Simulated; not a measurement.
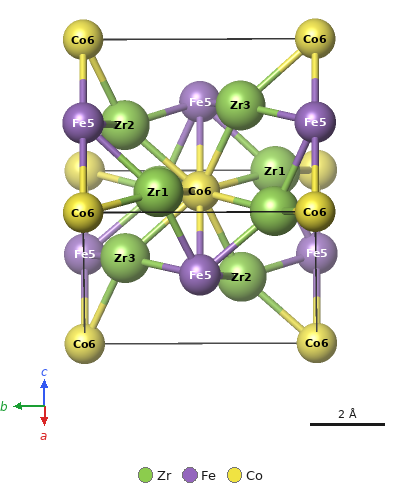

**Figure 1.** The input geometry (ball-and-stick view of the cell 2 times as large as that of the calculation, set on its symmetry axes, seen at an oblique angle; atoms are numbered from 1 in the order of the input). Near neighbours in the crystal (not all of them lie inside the picture): Zr has 2 Co at 2.72 Å and 2 Fe at 2.67 to 2.77 Å; Fe has 2 Co at 2.74 to 2.94 Å and 8 Zr at 2.67 to 2.77 Å; Co has 2 Fe at 2.74 to 2.94 Å and 8 Zr at 2.72 Å.

**Single-point calculation, with input and output: Zr$_{4}$FeCo**

Zr$_{4}$FeCo (6 atoms in the cell), computed with DFT PBE, scalar-relativistic, plane waves, PAW, spin-polarised.

The structure derives from a Materials Project entry. Figures and captions count atoms from 1; the log counts them from 0 in places.

What the program printed:
```
band count auto-derived: 54 (N_el = 81.0; filled up to band 41; 49 by the electrons, moments and atoms)
Engine: dft, aarch64-unknown-linux-gnu
Pseudopotentials: kind: paw
Pseudopotential: Zr, paw, valence charge 12, recommended cutoff 420 eV (normal), Zr.paw
Pseudopotential: Fe, paw, valence charge 16, recommended cutoff 420 eV (normal), Fe.paw
Pseudopotential: Co, paw, valence charge 17, recommended cutoff 420 eV (normal), Co.paw
Functional definition: PBE
  parameter kappa = 0.804
  parameter beta = 0.06672455060314922
  exchange = pbe_x(kappa = kappa, mu = beta*pi^2/3)
  correlation = pbe_c(beta = beta)
Crystal: 6 atoms, lattice volume = 112.343 Å³
Basis set: ecut = 500 eV, 2863 PW (Γ), exchange–correlation on 80×80×80 points (8 copies of the dense FFT grid, shifted against one another)
Bands: 54, of which v1, the nominal top of the filled ones, is band 41 counted from 1 (40 counted from 0)
Symmetry: 4 space group operations
Space group: I4 (ITA 79), of the structure as read, at distance tolerance 4.8e-5 Å
k-points: 78 of 512 (time reversal used)
Non-local potential: Zr, projectors of the file, l = 0: 3, l = 1: 2, l = 2: 2, l = 3: 2
Non-local potential: Fe, projectors of the file, l = 0: 3, l = 1: 2, l = 2: 3, l = 3: 1
Non-local potential: Co, projectors of the file, l = 0: 3, l = 1: 2, l = 2: 3, l = 3: 1
PAW form: soft (Blöchl's): semilocal exchange-correlation on the pseudo side does not see the compensation charge
PAW one-centre angular grid: Zr, 590 points (default); XC on 64 Gauss nodes
PAW one-centre angular grid: Fe, 590 points (default); XC on 64 Gauss nodes
PAW one-centre angular grid: Co, 590 points (default); XC on 64 Gauss nodes
Initial density: superposition of atomic densities (chi_scale 0.1, normalization cell, long waves kept (reshape's long-wave potential 0.00 eV rms))
Initial wavefunctions: pseudopotential atomic-orbital guess
Functional: x = pbe(κ = 0.804, μ = 0.2195149727645171), c = pbe(β = 0.06672455060314922)
SCF iter   1: F=—  HF=-26345.348307 eV  |F-HF|=—  |Δ(HF+E_count)|=         —  Δρ=9.91e-2 (↑9.91e-2 ↓9.91e-2)  dr2=3.43e1  dr2_m=0.00e0  M=0.000 μB ∫|m|=0.000 μB  β_m=0.30  ethr=3.10e-3  ⟨swp⟩=4.7  Hψ=12854  notcnv=0  defer=5
preconditioner: auto → Kerker (q_TF=auto, 2.584 Å⁻¹)  [metal: Δε(μ)=0.002 eV  Ē_g=4.027 eV  σ=0.050 eV  W_gap=0.03  n_scr=34 (ndim 8)  ℏωp=20.1 eV  f_vac=0.000  D(μ)=5.05/eV (n_scr^D=46)]
spin=Collinear: Kerker preconditioning applied to the charge; magnetization (m = ρ↑ − ρ↓) channel mixes plain (no charge-response kernel on spin).
SCF iter   2: F=—  HF=-26347.624000 eV  |F-HF|=—  |Δ(HF+E_count)|=    2.28e0  Δρ=1.17e-1 (↑1.17e-1 ↓1.17e-1)  dr2=5.30e1  dr2_m=0.00e0  M=0.000 μB ∫|m|=0.000 μB  β_m=0.18  ethr=3.10e-3  ⟨swp⟩=3.2  Hψ=10400  notcnv=0  defer=494
SCF iter   3: F=—  HF=-26343.970343 eV  |F-HF|=—  |Δ(HF+E_count)|=    3.65e0  Δρ=4.40e-2 (↑4.40e-2 ↓4.40e-2)  dr2=8.74e0  dr2_m=0.00e0  M=0.000 μB ∫|m|=0.000 μB  β_m=0.61  ethr=3.10e-3  ⟨swp⟩=2.7  Hψ=8828  notcnv=0  defer=486
SCF iter   4: F=—  HF=-26344.742267 eV  |F-HF|=—  |Δ(HF+E_count)|=   7.72e-1  Δρ=7.98e-2 (↑7.98e-2 ↓7.98e-2)  dr2=3.10e1  dr2_m=0.00e0  M=0.000 μB ∫|m|=0.000 μB  β_m=0.27  ethr=3.10e-3  ⟨swp⟩=2.8  Hψ=8441  notcnv=0  defer=483  recentre
SCF iter   5: F=—  HF=-26333.412639 eV  |F-HF|=—  |Δ(HF+E_count)|=    1.13e1  Δρ=1.65e-1 (↑1.07e-1 ↓1.65e-1)  dr2=5.93e0  dr2_m=1.86e1  M=12.369 μB ∫|m|=12.369 μB  ethr=3.10e-3  ⟨swp⟩=3.0  Hψ=7414  notcnv=0  defer=479
Mixer restart at iter 5: flushing history
SCF iter   6: F=—  HF=-26340.737644 eV  |F-HF|=—  |Δ(HF+E_count)|=         —  Δρ=7.08e-2 (↑7.08e-2 ↓4.09e-2)  dr2=1.79e0  dr2_m=2.99e0  M=5.514 μB ∫|m|=5.518 μB  β_m=0.39  ethr=3.10e-3  ⟨swp⟩=3.5  Hψ=14940  notcnv=0  defer=361
SCF iter   7: F=—  HF=-26342.231475 eV  |F-HF|=—  |Δ(HF+E_count)|=    1.49e0  Δρ=1.05e-1 (↑3.15e-2 ↓1.05e-1)  dr2=1.22e1  dr2_m=3.58e0  M=3.793 μB ∫|m|=3.852 μB  β_m=0.52  ethr=2.21e-3  ⟨swp⟩=2.3  Hψ=12677  notcnv=0  defer=747  recentre
SCF iter   8: F=—  HF=-26342.393653 eV  |F-HF|=—  |Δ(HF+E_count)|=   1.62e-1  Δρ=6.27e-2 (↑6.27e-2 ↓2.87e-2)  dr2=5.43e0  dr2_m=1.21e0  M=3.607 μB ∫|m|=3.676 μB  β_m=0.22  ethr=2.21e-3  ⟨swp⟩=3.1  Hψ=16644  notcnv=0  defer=895
SCF iter   9: F=—  HF=-26343.203090 eV  |F-HF|=—  |Δ(HF+E_count)|=   8.09e-1  Δρ=5.85e-2 (↑5.29e-2 ↓5.85e-2)  dr2=1.07e1  dr2_m=7.46e-1  M=2.213 μB ∫|m|=2.385 μB  β_m=0.38  ethr=2.21e-3  ⟨swp⟩=2.2  Hψ=14074  notcnv=0  defer=858
SCF iter  10: F=—  HF=-26343.140801 eV  |F-HF|=—  |Δ(HF+E_count)|=   6.23e-2  Δρ=2.34e-2 (↑2.34e-2 ↓2.07e-2)  dr2=1.54e0  dr2_m=1.25e-1  M=-0.173 μB ∫|m|=1.473 μB  β_m=0.43  ethr=2.21e-3  ⟨swp⟩=2.3  Hψ=11903  notcnv=0  defer=919
SCF iter  11: F=—  HF=-26343.183147 eV  |F-HF|=—  |Δ(HF+E_count)|=   4.23e-2  Δρ=1.42e-2 (↑5.66e-3 ↓1.42e-2)  dr2=1.52e-1  dr2_m=9.40e-2  M=0.573 μB ∫|m|=1.283 μB  β_m=0.60  ethr=1.90e-3  ⟨swp⟩=2.0  Hψ=9832  notcnv=0  defer=891
SCF iter  12: F=—  HF=-26343.221830 eV  |F-HF|=—  |Δ(HF+E_count)|=   3.87e-2  Δρ=1.03e-2 (↑1.03e-2 ↓7.62e-3)  dr2=3.11e-1  dr2_m=8.13e-3  M=0.036 μB ∫|m|=0.979 μB  β_m=0.60  ethr=1.87e-4  ⟨swp⟩=2.0  Hψ=11665  notcnv=0  defer=887
SCF iter  13: F=—  HF=-26343.225129 eV  |F-HF|=—  |Δ(HF+E_count)|=   3.30e-3  Δρ=7.04e-3 (↑6.82e-3 ↓7.04e-3)  dr2=1.99e-1  dr2_m=5.47e-3  M=-0.149 μB ∫|m|=0.708 μB  β_m=0.70  ethr=1.87e-4  ⟨swp⟩=2.0  Hψ=10146  notcnv=0  defer=889
SCF iter  14: F=—  HF=-26343.226043 eV  |F-HF|=—  |Δ(HF+E_count)|=   9.14e-4  Δρ=2.11e-3 (↑2.11e-3 ↓1.66e-3)  dr2=2.20e-3  dr2_m=2.80e-3  M=-0.130 μB ∫|m|=0.465 μB  β_m=0.85  ethr=1.87e-4  ⟨swp⟩=2.0  Hψ=9513  notcnv=0  defer=892
SCF iter  15: F=—  HF=-26343.230790 eV  |F-HF|=—  |Δ(HF+E_count)|=   4.75e-3  Δρ=1.53e-3 (↑1.53e-3 ↓7.06e-4)  dr2=2.10e-3  dr2_m=9.88e-4  M=0.012 μB ∫|m|=0.337 μB  β_m=0.93  ethr=2.71e-6  ⟨swp⟩=2.0  Hψ=13829  notcnv=0  defer=894
SCF iter  16: F=—  HF=-26343.232359 eV  |F-HF|=—  |Δ(HF+E_count)|=   1.57e-3  Δρ=2.04e-3 (↑6.19e-4 ↓2.04e-3)  dr2=6.91e-3  dr2_m=6.42e-4  M=-0.009 μB ∫|m|=0.198 μB  β_m=0.96  ethr=2.59e-6  ⟨swp⟩=2.0  Hψ=12436  notcnv=0  defer=894
SCF iter  17: F=—  HF=-26343.232689 eV  |F-HF|=—  |Δ(HF+E_count)|=   3.30e-4  Δρ=1.63e-3 (↑5.55e-4 ↓1.63e-3)  dr2=4.00e-3  dr2_m=5.34e-4  M=-0.002 μB ∫|m|=0.104 μB  β_m=0.98  ethr=2.59e-6  ⟨swp⟩=2.0  Hψ=12366  notcnv=0  defer=892
SCF iter  18: F=—  HF=-26343.233494 eV  |F-HF|=—  |Δ(HF+E_count)|=   8.05e-4  Δρ=2.54e-3 (↑2.54e-3 ↓1.91e-3)  dr2=1.90e-2  dr2_m=1.58e-4  M=-0.002 μB ∫|m|=0.086 μB  β_m=0.85  ethr=2.59e-6  ⟨swp⟩=2.0  Hψ=14174  notcnv=0  defer=892  recentre
SCF iter  19: F=—  HF=-26343.232978 eV  |F-HF|=—  |Δ(HF+E_count)|=   5.15e-4  Δρ=1.34e-3 (↑9.90e-4 ↓1.34e-3)  dr2=5.02e-3  dr2_m=4.51e-5  M=0.012 μB ∫|m|=0.028 μB  β_m=0.73  ethr=2.59e-6  ⟨swp⟩=2.0  Hψ=14529  notcnv=0  defer=892
Mixer restart at iter 19: flushing history
SCF iter  20: F=—  HF=-26343.232819 eV  |F-HF|=—  |Δ(HF+E_count)|=         —  Δρ=1.52e-4 (↑1.52e-4 ↓1.52e-4)  dr2=1.15e-4  dr2_m=0.00e0  M=0.000 μB ∫|m|=0.000 μB  β_m=0.73  ethr=2.59e-6  ⟨swp⟩=4.3  Hψ=7961  notcnv=0  defer=420
SCF iter  21: F=—  HF=-26343.232964 eV  |F-HF|=—  |Δ(HF+E_count)|=   1.45e-4  Δρ=8.43e-4 (↑8.43e-4 ↓8.43e-4)  dr2=3.06e-3  dr2_m=0.00e0  M=0.000 μB ∫|m|=0.000 μB  β_m=0.73  ethr=1.42e-7  ⟨swp⟩=2.0  Hψ=7931  notcnv=0  defer=420
SCF iter  22: F=—  HF=-26343.232819 eV  |F-HF|=—  |Δ(HF+E_count)|=   1.45e-4  Δρ=8.12e-5 (↑8.12e-5 ↓8.12e-5)  dr2=2.43e-5  dr2_m=0.00e0  M=0.000 μB ∫|m|=0.000 μB  β_m=0.71  ethr=1.42e-7  ⟨swp⟩=2.0  Hψ=6519  notcnv=0  defer=420
SCF iter  23: F=—  HF=-26343.232824 eV  |F-HF|=—  |Δ(HF+E_count)|=   5.30e-6  Δρ=1.76e-4 (↑1.76e-4 ↓1.76e-4)  dr2=1.33e-4  dr2_m=0.00e0  M=0.000 μB ∫|m|=0.000 μB  β_m=0.71  ethr=3.00e-8  ⟨swp⟩=2.0  Hψ=4854  notcnv=0  defer=420
SCF iter  24: F=—  HF=-26343.232819 eV  |F-HF|=—  |Δ(HF+E_count)|=   5.11e-6  Δρ=9.91e-6 (↑9.91e-6 ↓9.91e-6)  dr2=4.25e-7  dr2_m=0.00e0  M=0.000 μB ∫|m|=0.000 μB  β_m=0.82  ethr=3.00e-8  ⟨swp⟩=2.0  Hψ=4674  notcnv=0  defer=420
SCF iter  25: F=—  HF=-26343.232819 eV  |F-HF|=—  |Δ(HF+E_count)|=   3.20e-8  Δρ=4.90e-6 (↑4.90e-6 ↓4.90e-6)  dr2=1.10e-7  dr2_m=0.00e0  M=0.000 μB ∫|m|=0.000 μB  β_m=0.76  ethr=5.25e-10  ⟨swp⟩=1.3  Hψ=3777  notcnv=0  defer=420
SCF iter  26: F=-26343.232819 eV  HF=-26343.232819 eV  |F-HF|=4.10e-8  |Δ(HF+E_count)|=   4.25e-9  Δρ=3.32e-6 (↑3.32e-6 ↓3.32e-6)  dr2=4.63e-8  dr2_m=0.00e0  M=0.000 μB ∫|m|=0.000 μB  ethr=1.23e-10  ⟨swp⟩=7.8  Hψ=15784  notcnv=0
SCF 1 converged in 26 iterations: F = -26343.232819 eV  dr2 = 4.63e-8
  greatest PAW one-centre occupation: 1.000 electrons in one spin orbital (limit 2), on the Fe atom at site 4 (counted from 0), in its partial waves of l = 0
```

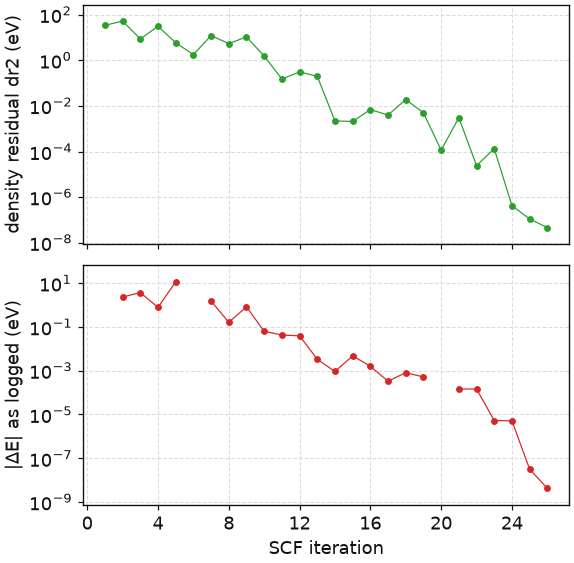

**Figure 2.** Convergence of the self-consistent field: density residual dr2 and size of the energy change against the SCF iteration. The residual falls unevenly and jumps up by a factor of two or more 7 times on the way down.

```
SCF converged after 26 iterations
Magnetization: 0.0000 μB (40.5000 up, 40.5000 down)
Absolute magnetization: 0.0000 μB (∫|ρ↑−ρ↓|)
Spin contamination: 0.0000 ħ² per cell (⟨S²⟩ above its minimum at these occupations)
Per-site moments (μB) at R_I (Å): [(0.0, 1.099780093603365), (0.0, 1.099780093603365), (0.0, 1.099780093603365), (0.0, 1.099780093603365), (0.0, 1.099780093603365), (0.0, 1.1207868819768385)]
Free energy (F): -26343.232819 eV
Harris-Foulkes:  -26343.232819 eV  (|F-HF|=4.10e-8)
Internal energy: -26343.225111 eV  (E = F + TS)
E sigma→0 (E₀):  -26343.228965 eV
Entropy (-TS):   -0.007707 eV (-1.285 meV/atom)
Fermi energy:    15.134628 eV
--- Per-component energies (eV) ---
  E_band       = -886.647618
  E_kinetic    = 2147.442645
  E_local      = -9177.675241  (includes V_loc(G=0)·N_el)
  E_nonlocal   = 988.216221
  E_hartree    = 3695.990479
  E_xc         = -926.079678
  E_vxc        = -1124.066772  (∫ρ·V_xc dr)
  E_paw        = -14698.123256  (= ΣΔE_a)
  E_vpaw       = -1112.524785  (= ΣTr[D̂ρ^β])
  E_aug_tail   = 0.000333  (compensation charges beyond the density's cutoff)
  E_ewald      = -8372.996615
  E_smearing   = -0.007707  (= −TS)
  E_closure    = 0.000000  (closes the sum)
  Σ components = -26343.232819   (vs F -26343.232819, Δ=0.00e0)
--- Forces (eV/Å), atoms counted from 1 ---
  atom   1  Zr    -0.04312353     0.10518368     0.09859444
  atom   2  Zr     0.04312353    -0.10518368     0.09859444
  atom   3  Zr     0.10518368     0.04312353     0.09859444
  atom   4  Zr    -0.10518368    -0.04312353     0.09859444
  atom   5  Fe    -0.00000000     0.00000000    -0.71054573
  atom   6  Co     0.00000000    -0.00000000     0.31616829
  max |Σ_I F_I| component: 3.24e-7 eV/Å
--- Stress (GPa, compression-positive) ---
       -0.371885      -0.000000       0.000000
        0.000000      -0.371885       0.000000
        0.000000       0.000000      -1.002644
  P = ⅓ Tr σ = -0.5821 GPa (-5.821 kbar)
--- Band table (eV; the first three rows and the last of 156) ---
  k-point 0 ↑: bands = ["-79.5720", "-71.3451", "-42.8640", "-42.8640", "-42.8505", "-37.4548", "-37.4548", "-37.3770", "-33.4266", "-33.3319", "-33.2858", "-33.2858", "-11.7797", "-11.6452", "-11.6452", "-11.5709", "-11.5709", "-11.4853", "-11.4637", "-11.2175", "-11.1586", "-11.1226", "-11.1226", "-11.1070", "8.8768", "11.6055", "11.8733", "12.4393", "12.4393", "12.6985", "13.0479", "13.4508", "13.5461", "14.0215", "14.0215", "14.0703", "14.7323", "14.7323", "15.0072", "15.6836", "15.6836", "15.7599", "15.9011", "15.9515", "15.9515", "15.9806", "16.4660", "16.7030", "17.1575", "18.1890", "18.1890", "19.1444", "19.3735", "19.8667"]
  k-point 1 ↑: bands = ["-79.5720", "-71.3451", "-42.8641", "-42.8640", "-42.8505", "-37.4551", "-37.4548", "-37.3771", "-33.4213", "-33.3336", "-33.2888", "-33.2856", "-11.7671", "-11.6532", "-11.6467", "-11.5979", "-11.5682", "-11.4628", "-11.4193", "-11.2086", "-11.1916", "-11.1581", "-11.1151", "-11.1080", "9.0402", "11.6853", "11.7969", "12.5213", "12.5336", "12.7535", "12.9885", "13.3046", "13.4874", "14.0240", "14.1145", "14.1275", "14.6061", "14.8238", "15.0306", "15.3316", "15.5227", "15.6943", "15.7528", "15.8410", "15.8916", "16.2452", "16.4852", "16.8897", "17.3513", "17.9428", "18.1310", "19.3291", "19.3971", "19.6477"]
  k-point 2 ↑: bands = ["-79.5720", "-71.3451", "-42.8642", "-42.8640", "-42.8506", "-37.4556", "-37.4548", "-37.3773", "-33.4071", "-33.3381", "-33.2973", "-33.2853", "-11.7263", "-11.6714", "-11.6504", "-11.6256", "-11.5497", "-11.4130", "-11.3534", "-11.2572", "-11.2496", "-11.1848", "-11.1218", "-11.1117", "9.5021", "11.7087", "11.8986", "12.6506", "12.6885", "12.7710", "12.9277", "13.0615", "13.4497", "13.9934", "14.1199", "14.3508", "14.4013", "14.6216", "14.8276", "15.1851", "15.2715", "15.5022", "15.6700", "15.6903", "15.8938", "16.2093", "16.5629", "17.3043", "17.5309", "17.8179", "18.0170", "18.9794", "19.4523", "19.5664"]
  k-point 77 ↓: bands = ["-79.5720", "-71.3450", "-42.8643", "-42.8643", "-42.8507", "-37.4562", "-37.4562", "-37.3782", "-33.3460", "-33.3460", "-33.3383", "-33.2898", "-11.8315", "-11.7972", "-11.6605", "-11.5422", "-11.5129", "-11.5129", "-11.3408", "-11.1678", "-11.1678", "-11.1648", "-11.1278", "-11.1278", "11.9354", "12.1127", "12.1993", "12.1993", "12.5436", "13.1919", "13.3069", "13.3069", "13.4104", "13.4779", "13.5562", "13.7896", "13.7896", "14.0510", "14.5485", "14.9021", "14.9021", "15.2419", "15.3670", "16.4585", "16.4879", "16.4879", "16.8209", "17.1161", "17.2719", "17.4188", "17.4188", "18.2396", "18.6864", "18.6864"]
--- Löwdin populations: 6 sites ---
  site symbol       q [e]    m [muB]
     0     Zr     11.9274     0.0000
     1     Zr     11.9274     0.0000
     2     Zr     11.9274     0.0000
     3     Zr     11.9274     0.0000
     4     Fe     15.9153     0.0000
     5     Co     16.7702     0.0000
  spilling = 0.007468 (of n_electrons = 81.000000)
--- Bader charges: 6 sites ---
  site symbol  charge [e]  shift [e]    m [muB]
     0     Zr      0.8044     0.0001     0.0000
     1     Zr      0.8044     0.0001     0.0000
     2     Zr      0.8043     0.0001     0.0000
     3     Zr      0.8043     0.0001     0.0000
     4     Fe     -1.5752     0.0003     0.0000
     5     Co     -1.6422     0.0002     0.0000
  estimated error of the sums over rays = 7.0e-4 e
```

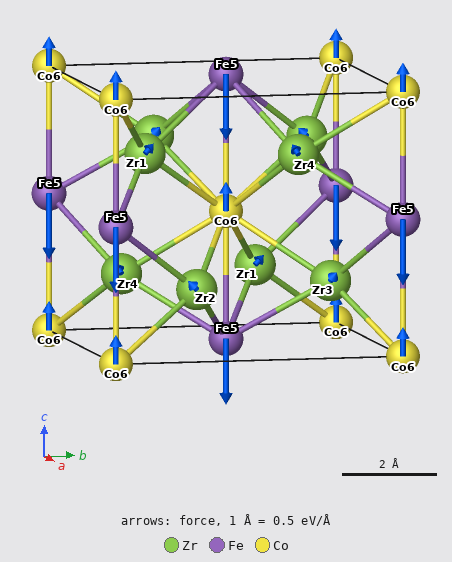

**Figure 3.** Forces on the atoms as blue arrows (ball-and-stick view of the cell 2 times as large as that of the calculation, set on its symmetry axes, seen slightly off an axis; atoms are numbered from 1 in the order of the input). The largest act on Fe5 (0.71 eV/Å); Co6 (0.32 eV/Å). The geometry is not a stationary point of this energy.

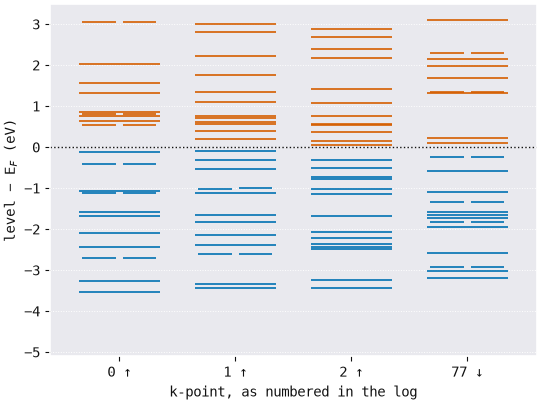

**Figure 4.** Kohn–Sham levels near the Fermi level (dotted) at the few k-points that the log prints; levels within 0.02 eV of each other stand side by side. The system is metallic on the full mesh.

The run was set up as follows.

Input:
```yaml
crystal:
  lattice:
    - [-3.143946865, 3.143946865, 2.84142034]
    - [3.143946865, -3.143946865, 2.84142034]
    - [3.143946865, 3.143946865, -2.84142034]
  atoms:
    - { symbol: Zr, position: [0.92696536, 0.42696536, 0.85393071] }
    - { symbol: Zr, position: [0.57303464, 0.07303464, 0.14606929] }
    - { symbol: Zr, position: [0.07303464, 0.92696536, 0.5] }
    - { symbol: Zr, position: [0.42696536, 0.57303464, 0.5] }
    - { symbol: Fe, position: [0.5175968333, 0.5175968333, 0.0] }
    - { symbol: Co, position: [0.0, 0.0, 0.0] }
magnetization:
  spin_polarized: true
basis:
  ecutwfc: 500
  fft_grid_basis: typed
kpoints:
  mp_grid: { grid: [8, 8, 8] }
hamiltonian:
  xc: pbe
  pseudopotentials: { kind: paw }
scf:
  occupations: { method: gaussian, width: 0.05 }
output:
  forces: true
  stress: true
  eigenvalues: true
  bader: true
  write_density: true
  volumetric_format: npy
  populations: true
```

Run as:
```bash
dft run input.yaml --threads 2 --pin off --max-ram 4096MiB --backend cpu --events-out ev --progress --plain --runs-dir out
```

Key numbers:

| quantity | value |
| --- | --- |
| outcome | converged |
| space group (tolerance 0.01 Å) | I4 (79) |
| electrons treated | 81 |
| free energy | −26343.2328 eV |
| Fermi energy | 15.135 eV |
| gap on the k-point mesh | none (metallic) |
| net moment of the cell | 0.00 μB |
| integrated absolute moment | 0.00 μB |
| pressure | −0.58 GPa |
| largest force (length of the vector) | 0.711 eV/Å |
| hardware | 2 threads of Arm Neoverse N1, 98 GiB of memory available, shared host |
| wall time | 4.6 min (CPU time 9 min) |
| peak memory | 1 GiB |

Remarks:

Warnings of the run: spin is on but no starting moments are given.
